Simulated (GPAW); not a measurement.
Se on a S site in Ta2CS2, Se K edge of atom 9, with 3 Ta at 2.62 Å (pyramidal; the defect atom itself). Method: GPAW, PBE, excited-electron core hole (neutral cell), 20-atom cell with 6.6 Å between holes, 4×4×4 k points, dipole transitions, Gaussian full width 2.33 eV up to 4 eV, rising linearly to 3.5 eV at 25 eV, without spin-orbit coupling.

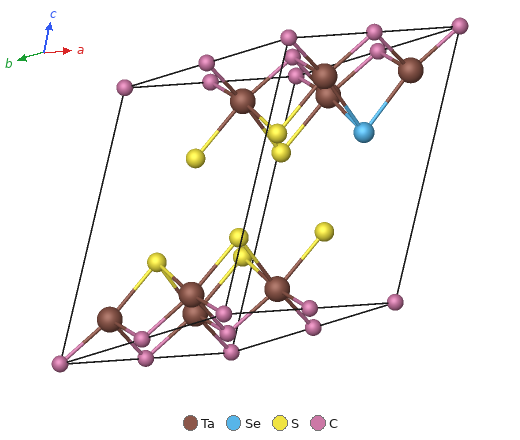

The structure (tantalum brown, selenium blue, sulfur yellow, carbon pink). Bonds to atoms that aren't drawn are left out. Some periodic images of atoms are drawn too.

```xyz
20
Lattice="-3.2878 5.6947 0.0000 -3.2878 -5.6947 0.0000 0.0000 3.7965 8.8648" Properties=species:S:1:pos:R:3 pbc="T T T"
Ta   -3.2878    1.8982    1.1836
Ta   -4.9273   -0.9517    1.1936
Ta   -3.2878   -3.7913    1.1936
Ta   -1.6484   -0.9517    1.1936
Ta   -3.2878    1.8982    7.6953
Ta   -1.6335    4.7396    7.6947
Ta   -3.2878    7.6050    7.6947
Ta   -4.9422    4.7396    7.6947
Se   -3.2878    5.6947    5.8990
S    -4.9308    2.8468    6.0672
S    -3.2878    0.0011    6.0672
S    -1.6449    2.8468    6.0672
S    -3.2878   -1.8982    2.8195
S    -1.6471    0.9509    2.8113
S    -3.2878    3.7928    2.8113
S    -4.9286    0.9509    2.8113
C    -3.2878    5.6947    0.0125
C    -4.9305    2.8466    0.0031
C    -3.2878    0.0015    0.0031
C    -1.6452    2.8466    0.0031
```

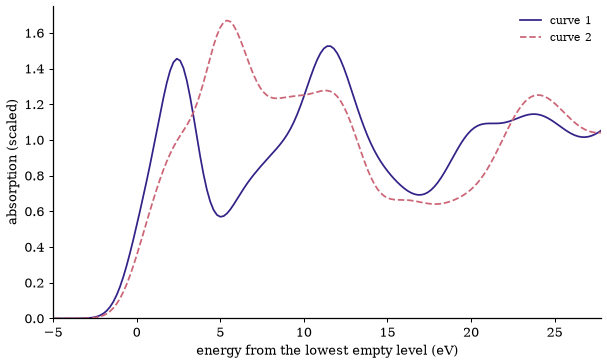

Energy from the lowest empty level; a common scale on which the isotropic spectrum has a mean of 1 over the first 20 eV.

Q: The curves are for the electric vector along different Cartesian axes of the cell as given, for this one atom. Which is which?

Curve 1: along x (the other in-plane axis gives the same curve within 3 %), main maxima 2.4 eV (1.46), 11.4 eV (1.53) and 23.8 eV (1.15). Curve 2: along z, main maxima 5.4 eV (1.67), 11.2 eV (1.28) and 24.0 eV (1.25). A K edge sees empty p states; the first features are Se p mixed into the empty d states of the Ta neighbours, and the broad ones above probably into the cations' higher empty bands. Each direction probes the empty orbitals that point along it. The script folds with a Gaussian, whereas the core hole's own line is a Lorentzian, so the onset is too steep and the first peak too high. The cell shows no gap over 0.35 eV; the host's own band filling, the defect's levels or the functional may be the cause.

Wall times of the underlying runs (GPAW, PBE, Ta8C4SeS7, 20 atoms, k-mesh 3×3×3, cutoff 400 eV), all on 4 MPI ranks of AMD EPYC 9R45 (Zen 5), shared host:

| run | spectrum's k-mesh | empty bands | core hole | wall time |
| --- | --- | --- | --- | --- |
| SCF | – | – | – | 30 s |
| core-level spectrum | 4×4×4 | 196 | XCH | 2.1 min |

[Banner, clock and machine lines of the logs are left out without a mark of their own.]

[Logs are printed without paths, hosts, clocks, repeated set-up lines and the standing remarks that a program may print on its own settings, such as how far it seeks lower states.]

[Hosts, paths, dates, database ids (printed as entryN), source tags and the programs' standing remarks are cut or masked in the printed files.]

[Lists of maxima count a maximum above −3 eV only where it reaches 4 % of the highest in the window and stands out from its surroundings by 2 % of it (1.5 % where it reaches 55 %); shoulders and weaker maxima are passed over, and of the rest the first, up to two pre-edge ones and the few strongest are named.]
